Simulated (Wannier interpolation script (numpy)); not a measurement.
# YTl: orbital against spin Hall effect

YTl, cubic, space group Pm3̄m (No. 221); a = 3.751 Å. Bands with spin–orbit coupling from PBE in the unnamed code were turned into Wannier functions on 4 × 4 × 4 k-points and interpolated to 84 × 84 × 84 for the sum, with Fermi occupations at 100 K. Both curves are the component with angular momentum along z, current along x and field along y. The orbital current counts angular momentum about the atoms, in d and f shells and in the p shells of p-block atoms. Counting the metals' outer p shells too can change it greatly.

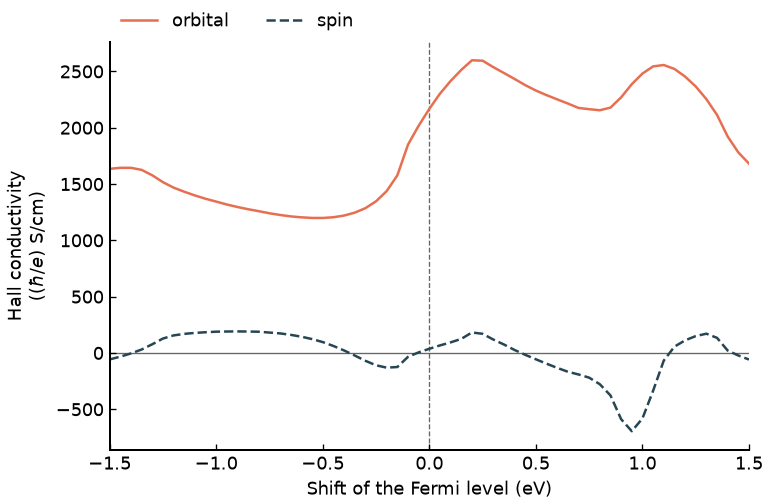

At the Fermi level the orbital Hall conductivity is 2170 (ħ/e) S/cm and the spin Hall conductivity 36 (ħ/e) S/cm. The spin curve passes near zero there, so the ratio of the two means little. Over the range shown the spin curve changes sign several times and the orbital one doesn't. Moving along the axis means filling or emptying the same bands, so it only hints at what an alloy would do. Only the intrinsic part is computed, which comes from the bands of the perfect crystal; scattering at impurities adds to it in experiment. Whether YTl has this structure at room temperature isn't tested here.

The run (Wannier interpolation script, sums over meshes up to 84×84×84, PBE, spin-orbit, YTl, 2 atoms, k-mesh 4×4×4, cutoff 420 eV) took 31 s on 2 threads of Arm Neoverse V2, shared host. The earlier runs whose files it reads are not counted.
